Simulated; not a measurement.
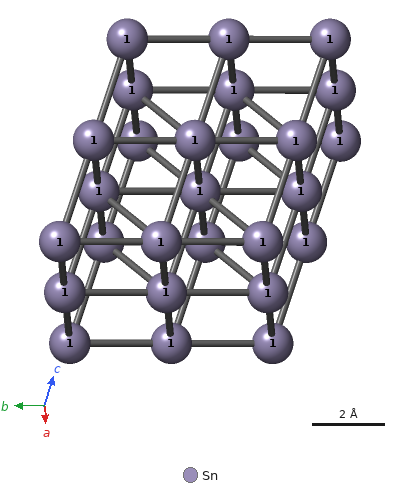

**Figure 1.** The structure as given in the input (ball-and-stick view of the cell of the calculation, repeated 2 × 2 × 2, seen at an oblique angle; atoms are numbered from 1 in the order of the input).

# Sn: elastic-constant calculation (part 1 of 2)

- system: Sn (1 atom in the cell)
- method: DFT PBE, scalar-relativistic, plane waves, PAW, no spin polarisation

The structure derives from an entry of the Crystallography Open Database. It belongs to a series of runs on one base structure; here: elastic constants, atoms relaxed. Figures and captions count atoms from 1; the log counts them from 0 in places.

The input
```yaml
crystal:
  lattice:
    - [-1.7388188156, 1.7388188156, 1.7389476186]
    - [1.7388188156, -1.7388188156, 1.7389476186]
    - [1.7388188156, 1.7388188156, -1.7389476186]
  atoms:
    - { symbol: Sn, position: [0.0, 0.0, 0.0] }
basis:
  ecutwfc: 420
kpoints:
  mp_grid: { grid: [20, 20, 20] }
hamiltonian:
  xc: pbe
scf:
  occupations: { method: fermi_dirac, width: 0.15 }
output:
  forces: true
  stress: true
  eigenvalues: true
elastic:
  mode: relaxed_ion
  amplitude: 0.005
```

Hardware: 1 thread of Arm Neoverse V2, 24 GiB of memory available, shared host.

Run as:
```bash
dft run input.yaml --threads 1 --pin off --max-ram 3072MiB --backend cpu --events-out ev --progress --plain --runs-dir out
```

Output
```
Engine: dft, aarch64-unknown-linux-gnu
Pseudopotentials: kind: paw
Pseudopotential: Sn, paw, valence charge 14, recommended cutoff 420 eV (normal), Sn.paw
Functional definition: PBE
  parameter kappa = 0.804
  parameter beta = 0.06672455060314922
  exchange = pbe_x(kappa = kappa, mu = beta*pi^2/3)
  correlation = pbe_c(beta = beta)
Crystal: 1 atoms, lattice volume = 21.031 Å³
Basis set: ecut = 420 eV, 381 PW (Γ), exchange–correlation on 48×48×48 points (8 copies of the dense FFT grid, shifted against one another)
Bands: 11, of which v1, the nominal top of the filled ones, is band 7 counted from 1 (6 counted from 0)
Symmetry: 16 space group operations
Space group: I4/mmm (ITA 139), of the structure as read, at distance tolerance 2.8e-5 Å
k-points: 641 of 8000
Non-local potential: Sn, projectors of the file, l = 0: 2, l = 1: 2, l = 2: 2, l = 3: 2
PAW form: soft (Blöchl's): semilocal exchange-correlation on the pseudo side does not see the compensation charge
PAW one-centre angular grid: Sn, 590 points (default); XC on 64 Gauss nodes
Initial density: superposition of atomic densities (neutral atoms: chi_scale 0, normalization atom), corrected by the library's trained network
Initial wavefunctions: pseudopotential atomic-orbital guess
Functional: x = pbe(κ = 0.804, μ = 0.2195149727645171), c = pbe(β = 0.06672455060314922)
SCF iter   1: F=—  HF=-6023.765784 eV  |F-HF|=—  |Δ(HF+E_count)|=         —  Δρ=1.14e-3  dr2=9.03e-5  ethr=1.77e-3  ⟨swp⟩=5.0  Hψ=39862  notcnv=0
preconditioner: auto → none  [metal: Δε(μ)=0.037 eV  Ē_g=24.700 eV  σ=0.150 eV  W_gap=0.06  n_scr=0 (ndim 8)  ℏωp=30.3 eV  f_vac=0.000  D(μ)=0.43/eV (n_scr^D=0)]
SCF iter   2: F=—  HF=-6023.765241 eV  |F-HF|=—  |Δ(HF+E_count)|=   5.43e-4  Δρ=4.64e-4  dr2=1.47e-5  ethr=6.45e-7  ⟨swp⟩=2.1  Hψ=16674  notcnv=0
SCF iter   3: F=—  HF=-6023.765264 eV  |F-HF|=—  |Δ(HF+E_count)|=   2.24e-5  Δρ=2.11e-4  dr2=2.71e-6  ethr=1.05e-7  ⟨swp⟩=2.1  Hψ=8716  notcnv=0
SCF iter   4: F=—  HF=-6023.765270 eV  |F-HF|=—  |Δ(HF+E_count)|=   6.12e-6  Δρ=1.41e-5  dr2=3.63e-8  ethr=1.94e-8  ⟨swp⟩=2.0  Hψ=8294  notcnv=0
SCF iter   5: F=—  HF=-6023.765270 eV  |F-HF|=—  |Δ(HF+E_count)|=   8.12e-8  Δρ=1.04e-6  dr2=9.09e-11  ethr=2.60e-10  ⟨swp⟩=2.0  Hψ=11522  notcnv=0
SCF iter   6: F=—  HF=-6023.765270 eV  |F-HF|=—  |Δ(HF+E_count)|=  4.00e-11  Δρ=1.58e-7  dr2=3.20e-12  ethr=6.49e-13 (applied; sched 1.00e-12)  ⟨swp⟩=2.9  Hψ=11670  notcnv=0
SCF iter   7: F=—  HF=-6023.765270 eV  |F-HF|=—  |Δ(HF+E_count)|=  7.28e-12  Δρ=3.14e-8  dr2=1.28e-13  ethr=2.29e-14 (applied; sched 1.00e-12)  ⟨swp⟩=2.2  Hψ=10664  notcnv=0  defer=51
SCF iter   8: F=-6023.765270 eV  HF=-6023.765270 eV  |F-HF|=9.09e-13  |Δ(HF+E_count)|=  9.09e-13  Δρ=4.06e-9  dr2=1.84e-15  ethr=1.00e-12  ⟨swp⟩=4.2  Hψ=20859  notcnv=0
SCF 1 converged in 8 iterations: F = -6023.765270 eV  dr2 = 1.84e-15
  greatest PAW one-centre occupation: 0.991 electrons in one spin orbital (limit 2), on the Sn atom at site 0 (counted from 0), in its partial waves of l = 2
Crystal: 1 atoms, lattice volume = 20.820 Å³
Symmetry: 8 space group operations
k-points: 1166 of 8000
Initial density: handed on by an earlier stage of this run
Initial wavefunctions: those handed on with the density
iter 1 solved again at ethr=1.56e-7 eV; its pass at ethr=3.10e-3 eV (dr2=2.19e-5 eV) is discarded
SCF iter   1: F=—  HF=-6023.731371 eV  |F-HF|=—  |Δ(HF+E_count)|=         —  Δρ=3.98e-4  dr2=2.21e-5  ethr=1.56e-7  ⟨swp⟩=2.8  Hψ=113096  notcnv=0  defer=4
preconditioner: auto → none  [metal: Δε(μ)=0.023 eV  Ē_g=24.755 eV  σ=0.150 eV  W_gap=0.04  n_scr=0 (ndim 8)  ℏωp=30.4 eV  f_vac=0.000  D(μ)=0.43/eV (n_scr^D=0)]
SCF iter   2: F=—  HF=-6023.731372 eV  |F-HF|=—  |Δ(HF+E_count)|=   8.39e-7  Δρ=2.03e-4  dr2=4.86e-6  ethr=1.56e-7  ⟨swp⟩=1.0  Hψ=12804  notcnv=0  defer=4
SCF iter   3: F=—  HF=-6023.731373 eV  |F-HF|=—  |Δ(HF+E_count)|=   1.25e-6  Δρ=2.68e-5  dr2=1.17e-7  ethr=3.47e-8  ⟨swp⟩=1.0  Hψ=12743  notcnv=0  defer=4
SCF iter   4: F=—  HF=-6023.731373 eV  |F-HF|=—  |Δ(HF+E_count)|=   3.74e-7  Δρ=2.72e-6  dr2=1.12e-9  ethr=8.32e-10  ⟨swp⟩=2.0  Hψ=20958  notcnv=0  defer=4
SCF iter   5: F=—  HF=-6023.731373 eV  |F-HF|=—  |Δ(HF+E_count)|=  1.46e-10  Δρ=2.60e-7  dr2=1.17e-11  ethr=7.99e-12  ⟨swp⟩=2.1  Hψ=15898  notcnv=0  defer=4
SCF iter   6: F=-6023.731373 eV  HF=-6023.731373 eV  |F-HF|=1.82e-12  |Δ(HF+E_count)|=  1.82e-12  Δρ=2.78e-8  dr2=7.07e-14  ethr=1.00e-12  ⟨swp⟩=3.6  Hψ=50973  notcnv=0
SCF 2 converged in 6 iterations: F = -6023.731373 eV  dr2 = 7.07e-14
Crystal: 1 atoms, lattice volume = 21.241 Å³
Basis set: ecut = 420 eV, 397 PW (Γ), exchange–correlation on 48×48×48 points (8 copies of the dense FFT grid, shifted against one another)
iter 1 solved again at ethr=3.08e-10 eV; its pass at ethr=3.10e-3 eV (dr2=4.32e-8 eV) is discarded
SCF iter   1: F=—  HF=-6023.797032 eV  |F-HF|=—  |Δ(HF+E_count)|=         —  Δρ=1.74e-5  dr2=4.00e-8  ethr=3.08e-10  ⟨swp⟩=2.8  Hψ=107862  notcnv=0  defer=4
preconditioner: auto → none  [metal: Δε(μ)=0.001 eV  Ē_g=24.633 eV  σ=0.150 eV  W_gap=0.00  n_scr=8 (ndim 8)  ℏωp=30.1 eV  f_vac=0.000  D(μ)=0.43/eV (n_scr^D=0)]
SCF iter   2: F=—  HF=-6023.797032 eV  |F-HF|=—  |Δ(HF+E_count)|=   1.66e-8  Δρ=9.07e-6  dr2=1.08e-8  ethr=2.86e-10  ⟨swp⟩=1.0  Hψ=12741  notcnv=0  defer=4
SCF iter   3: F=—  HF=-6023.797032 eV  |F-HF|=—  |Δ(HF+E_count)|=   2.07e-9  Δρ=7.44e-7  dr2=9.43e-11  ethr=7.69e-11  ⟨swp⟩=1.0  Hψ=12741  notcnv=0  defer=4
SCF iter   4: F=—  HF=-6023.797032 eV  |F-HF|=—  |Δ(HF+E_count)|=  5.91e-11  Δρ=1.04e-7  dr2=1.05e-12  ethr=6.73e-13 (applied; sched 1.00e-12)  ⟨swp⟩=2.0  Hψ=20881  notcnv=0  defer=6
SCF iter   5: F=-6023.797032 eV  HF=-6023.797032 eV  |F-HF|=1.82e-12  |Δ(HF+E_count)|=  1.82e-12  Δρ=8.59e-9  dr2=7.69e-15  ethr=1.00e-12  ⟨swp⟩=4.3  Hψ=37105  notcnv=0
SCF 3 converged in 5 iterations: F = -6023.797032 eV  dr2 = 7.69e-15
Crystal: 1 atoms, lattice volume = 21.136 Å³
Basis set: ecut = 420 eV, 389 PW (Γ), exchange–correlation on 48×48×48 points (8 copies of the dense FFT grid, shifted against one another)
SCF iter   1: F=—  HF=-6023.781412 eV  |F-HF|=—  |Δ(HF+E_count)|=         —  Δρ=3.88e-7  dr2=1.49e-11  ethr=1.00e-12  ⟨swp⟩=10.3  Hψ=113969  notcnv=0  defer=21
preconditioner: auto → none  [metal: Δε(μ)=0.010 eV  Ē_g=24.663 eV  σ=0.150 eV  W_gap=0.02  n_scr=0 (ndim 8)  ℏωp=30.2 eV  f_vac=0.000  D(μ)=0.43/eV (n_scr^D=0)]
SCF iter   2: F=—  HF=-6023.781412 eV  |F-HF|=—  |Δ(HF+E_count)|=  8.19e-12  Δρ=1.90e-7  dr2=3.43e-12  ethr=1.06e-13 (applied; sched 1.00e-12)  ⟨swp⟩=1.1  Hψ=22424  notcnv=0  defer=42
SCF iter   3: F=-6023.781412 eV  HF=-6023.781412 eV  |F-HF|=0.00e0  |Δ(HF+E_count)|=  5.46e-12  Δρ=7.18e-9  dr2=6.12e-15  ethr=1.00e-12  ⟨swp⟩=3.0  Hψ=49198  notcnv=0
SCF 4 converged in 3 iterations: F = -6023.781412 eV  dr2 = 6.12e-15
Crystal: 1 atoms, lattice volume = 20.926 Å³
SCF iter   1: F=—  HF=-6023.748592 eV  |F-HF|=—  |Δ(HF+E_count)|=         —  Δρ=4.64e-7  dr2=8.29e-12  ethr=1.00e-12  ⟨swp⟩=10.1  Hψ=110984  notcnv=0  defer=8
preconditioner: auto → none  [metal: Δε(μ)=0.017 eV  Ē_g=24.728 eV  σ=0.150 eV  W_gap=0.03  n_scr=0 (ndim 8)  ℏωp=30.4 eV  f_vac=0.000  D(μ)=0.43/eV (n_scr^D=0)]
SCF iter   2: F=—  HF=-6023.748592 eV  |F-HF|=—  |Δ(HF+E_count)|=  3.09e-11  Δρ=2.32e-7  dr2=2.05e-12  ethr=5.92e-14 (applied; sched 1.00e-12)  ⟨swp⟩=1.9  Hψ=27263  notcnv=0  defer=82
SCF iter   3: F=-6023.748592 eV  HF=-6023.748592 eV  |F-HF|=1.82e-12  |Δ(HF+E_count)|=  1.09e-11  Δρ=2.05e-8  dr2=4.22e-14  ethr=1.00e-12  ⟨swp⟩=2.8  Hψ=43609  notcnv=0
SCF 5 converged in 3 iterations: F = -6023.748592 eV  dr2 = 4.22e-14
iter 1 solved again at ethr=1.56e-7 eV; its pass at ethr=3.10e-3 eV (dr2=2.19e-5 eV) is discarded
SCF iter   1: F=—  HF=-6023.731372 eV  |F-HF|=—  |Δ(HF+E_count)|=         —  Δρ=3.98e-4  dr2=2.21e-5  ethr=1.56e-7  ⟨swp⟩=2.8  Hψ=62156  notcnv=0  defer=4
preconditioner: auto → none  [metal: Δε(μ)=0.022 eV  Ē_g=24.755 eV  σ=0.150 eV  W_gap=0.04  n_scr=0 (ndim 8)  ℏωp=30.4 eV  f_vac=0.000  D(μ)=0.43/eV (n_scr^D=0)]
SCF iter   2: F=—  HF=-6023.731373 eV  |F-HF|=—  |Δ(HF+E_count)|=   9.99e-7  Δρ=2.03e-4  dr2=4.86e-6  ethr=1.56e-7  ⟨swp⟩=1.0  Hψ=7048  notcnv=0  defer=4
SCF iter   3: F=—  HF=-6023.731375 eV  |F-HF|=—  |Δ(HF+E_count)|=   1.88e-6  Δρ=2.68e-5  dr2=1.17e-7  ethr=3.47e-8  ⟨swp⟩=1.0  Hψ=7002  notcnv=0  defer=4
SCF iter   4: F=—  HF=-6023.731374 eV  |F-HF|=—  |Δ(HF+E_count)|=   5.89e-7  Δρ=2.72e-6  dr2=1.12e-9  ethr=8.33e-10  ⟨swp⟩=2.0  Hψ=11522  notcnv=0  defer=4
SCF iter   5: F=—  HF=-6023.731374 eV  |F-HF|=—  |Δ(HF+E_count)|=  1.46e-10  Δρ=2.59e-7  dr2=1.17e-11  ethr=7.99e-12  ⟨swp⟩=2.1  Hψ=8785  notcnv=0  defer=4
SCF iter   6: F=-6023.731374 eV  HF=-6023.731374 eV  |F-HF|=1.82e-12  |Δ(HF+E_count)|=  8.19e-12  Δρ=2.76e-8  dr2=6.84e-14  ethr=1.00e-12  ⟨swp⟩=3.6  Hψ=28078  notcnv=0
SCF 6 converged in 6 iterations: F = -6023.731374 eV  dr2 = 6.84e-14
iter 1 solved again at ethr=3.08e-10 eV; its pass at ethr=3.10e-3 eV (dr2=4.31e-8 eV) is discarded
SCF iter   1: F=—  HF=-6023.797031 eV  |F-HF|=—  |Δ(HF+E_count)|=         —  Δρ=1.74e-5  dr2=3.98e-8  ethr=3.08e-10  ⟨swp⟩=2.8  Hψ=59337  notcnv=0  defer=3
preconditioner: auto → none  [metal: Δε(μ)=0.006 eV  Ē_g=24.633 eV  σ=0.150 eV  W_gap=0.01  n_scr=8 (ndim 8)  ℏωp=30.1 eV  f_vac=0.000  D(μ)=0.43/eV (n_scr^D=0)]
SCF iter   2: F=—  HF=-6023.797031 eV  |F-HF|=—  |Δ(HF+E_count)|=   1.65e-8  Δρ=9.08e-6  dr2=1.07e-8  ethr=2.85e-10  ⟨swp⟩=1.0  Hψ=7001  notcnv=0  defer=3
SCF iter   3: F=—  HF=-6023.797031 eV  |F-HF|=—  |Δ(HF+E_count)|=   2.10e-9  Δρ=7.43e-7  dr2=9.37e-11  ethr=7.66e-11  ⟨swp⟩=1.0  Hψ=7001  notcnv=0  defer=3
SCF iter   4: F=—  HF=-6023.797031 eV  |F-HF|=—  |Δ(HF+E_count)|=  6.28e-11  Δρ=1.03e-7  dr2=1.06e-12  ethr=6.69e-13 (applied; sched 1.00e-12)  ⟨swp⟩=2.0  Hψ=11485  notcnv=0  defer=4
SCF iter   5: F=-6023.797031 eV  HF=-6023.797031 eV  |F-HF|=0.00e0  |Δ(HF+E_count)|=  4.55e-12  Δρ=8.41e-9  dr2=7.46e-15  ethr=1.00e-12  ⟨swp⟩=4.3  Hψ=20463  notcnv=0
SCF 7 converged in 5 iterations: F = -6023.797031 eV  dr2 = 7.46e-15
SCF iter   1: F=—  HF=-6023.781412 eV  |F-HF|=—  |Δ(HF+E_count)|=         —  Δρ=4.00e-7  dr2=1.36e-11  ethr=1.00e-12  ⟨swp⟩=10.3  Hψ=62593  notcnv=0  defer=13
preconditioner: auto → none  [metal: Δε(μ)=0.012 eV  Ē_g=24.663 eV  σ=0.150 eV  W_gap=0.02  n_scr=0 (ndim 8)  ℏωp=30.2 eV  f_vac=0.000  D(μ)=0.43/eV (n_scr^D=0)]
SCF iter   2: F=—  HF=-6023.781412 eV  |F-HF|=—  |Δ(HF+E_count)|=  1.91e-11  Δρ=2.00e-7  dr2=3.29e-12  ethr=9.72e-14 (applied; sched 1.00e-12)  ⟨swp⟩=1.1  Hψ=12313  notcnv=0  defer=20
SCF iter   3: F=-6023.781412 eV  HF=-6023.781412 eV  |F-HF|=0.00e0  |Δ(HF+E_count)|=  7.28e-12  Δρ=5.86e-9  dr2=2.85e-15  ethr=1.00e-12  ⟨swp⟩=3.0  Hψ=25855  notcnv=0
SCF 8 converged in 3 iterations: F = -6023.781412 eV  dr2 = 2.85e-15
SCF iter   1: F=—  HF=-6023.748592 eV  |F-HF|=—  |Δ(HF+E_count)|=         —  Δρ=4.43e-7  dr2=8.71e-12  ethr=1.00e-12  ⟨swp⟩=10.1  Hψ=61113  notcnv=0  defer=7
SCF iter   2: F=—  HF=-6023.748592 eV  |F-HF|=—  |Δ(HF+E_count)|=  2.91e-11  Δρ=2.19e-7  dr2=2.08e-12  ethr=6.22e-14 (applied; sched 1.00e-12)  ⟨swp⟩=1.9  Hψ=15242  notcnv=0  defer=46
SCF iter   3: F=-6023.748592 eV  HF=-6023.748592 eV  |F-HF|=0.00e0  |Δ(HF+E_count)|=  1.46e-11  Δρ=2.28e-8  dr2=4.59e-14  ethr=1.00e-12  ⟨swp⟩=3.0  Hψ=24488  notcnv=0
SCF 9 converged in 3 iterations: F = -6023.748592 eV  dr2 = 4.59e-14
Crystal: 1 atoms, lattice volume = 21.030 Å³
Basis set: ecut = 420 eV, 393 PW (Γ), exchange–correlation on 48×48×48 points (8 copies of the dense FFT grid, shifted against one another)
Symmetry: 4 space group operations
k-points: 2112 of 8000
iter 1 solved again at ethr=1.03e-7 eV; its pass at ethr=3.10e-3 eV (dr2=1.44e-5 eV) is discarded
SCF iter   1: F=—  HF=-6023.764721 eV  |F-HF|=—  |Δ(HF+E_count)|=         —  Δρ=3.11e-4  dr2=2.46e-5  ethr=1.03e-7  ⟨swp⟩=3.0  Hψ=197360  notcnv=0  defer=21
preconditioner: auto → none  [metal: Δε(μ)=0.007 eV  Ē_g=24.695 eV  σ=0.150 eV  W_gap=0.01  n_scr=2 (ndim 8)  ℏωp=30.3 eV  f_vac=0.000  D(μ)=0.43/eV (n_scr^D=0)]
SCF iter   2: F=—  HF=-6023.764715 eV  |F-HF|=—  |Δ(HF+E_count)|=   6.34e-6  Δρ=1.24e-4  dr2=3.38e-6  ethr=1.03e-7  ⟨swp⟩=1.6  Hψ=24810  notcnv=0  defer=21
SCF iter   3: F=—  HF=-6023.764715 eV  |F-HF|=—  |Δ(HF+E_count)|=   1.05e-7  Δρ=1.43e-5  dr2=1.75e-8  ethr=2.41e-8  ⟨swp⟩=1.6  Hψ=24793  notcnv=0  defer=21
SCF iter   4: F=—  HF=-6023.764714 eV  |F-HF|=—  |Δ(HF+E_count)|=   1.02e-7  Δρ=1.07e-6  dr2=1.72e-10  ethr=1.25e-10  ⟨swp⟩=2.2  Hψ=30426  notcnv=0  defer=21
SCF iter   5: F=—  HF=-6023.764714 eV  |F-HF|=—  |Δ(HF+E_count)|=  8.91e-11  Δρ=2.21e-7  dr2=7.15e-12  ethr=1.23e-12  ⟨swp⟩=2.0  Hψ=38252  notcnv=0  defer=21
SCF iter   6: F=—  HF=-6023.764714 eV  |F-HF|=—  |Δ(HF+E_count)|=  3.64e-12  Δρ=3.56e-8  dr2=8.67e-14  ethr=1.00e-12  ⟨swp⟩=3.0  Hψ=90249  notcnv=0
SCF iter   7: F=-6023.764714 eV  HF=-6023.764714 eV  |F-HF|=1.82e-12  |Δ(HF+E_count)|=  9.09e-13  Δρ=4.71e-9  dr2=4.29e-15  ethr=1.00e-12  ⟨swp⟩=4.0  Hψ=65869  notcnv=0
SCF 10 converged in 7 iterations: F = -6023.764714 eV  dr2 = 4.29e-15
iter 1 solved again at ethr=5.63e-11 eV; its pass at ethr=3.10e-3 eV (dr2=7.88e-9 eV) is discarded
SCF iter   1: F=—  HF=-6023.764714 eV  |F-HF|=—  |Δ(HF+E_count)|=         —  Δρ=7.47e-6  dr2=8.19e-9  ethr=5.63e-11  ⟨swp⟩=3.0  Hψ=194170  notcnv=0  defer=15
SCF iter   2: F=—  HF=-6023.764714 eV  |F-HF|=—  |Δ(HF+E_count)|=   6.24e-9  Δρ=3.88e-6  dr2=1.41e-9  ethr=5.63e-11  ⟨swp⟩=2.0  Hψ=37458  notcnv=0  defer=15
SCF iter   3: F=—  HF=-6023.764714 eV  |F-HF|=—  |Δ(HF+E_count)|=  6.02e-10  Δρ=6.48e-7  dr2=5.28e-11  ethr=1.01e-11  ⟨swp⟩=1.6  Hψ=26250  notcnv=0  defer=15
SCF iter   4: F=—  HF=-6023.764714 eV  |F-HF|=—  |Δ(HF+E_count)|=  2.36e-11  Δρ=5.82e-8  dr2=4.84e-13  ethr=3.77e-13 (applied; sched 1.00e-12)  ⟨swp⟩=2.4  Hψ=36444  notcnv=0  defer=23
SCF iter   5: F=-6023.764714 eV  HF=-6023.764714 eV  |F-HF|=2.73e-12  |Δ(HF+E_count)|=    0.00e0  Δρ=3.88e-9  dr2=1.22e-15  ethr=1.00e-12  ⟨swp⟩=4.0  Hψ=66545  notcnv=0
SCF 11 converged in 5 iterations: F = -6023.764714 eV  dr2 = 1.22e-15
```

Run time: the PBE elastic-constant run behind this took 4.1 min of wall time on one thread of Arm Neoverse V2. The machine was shared, and the program was a development build.
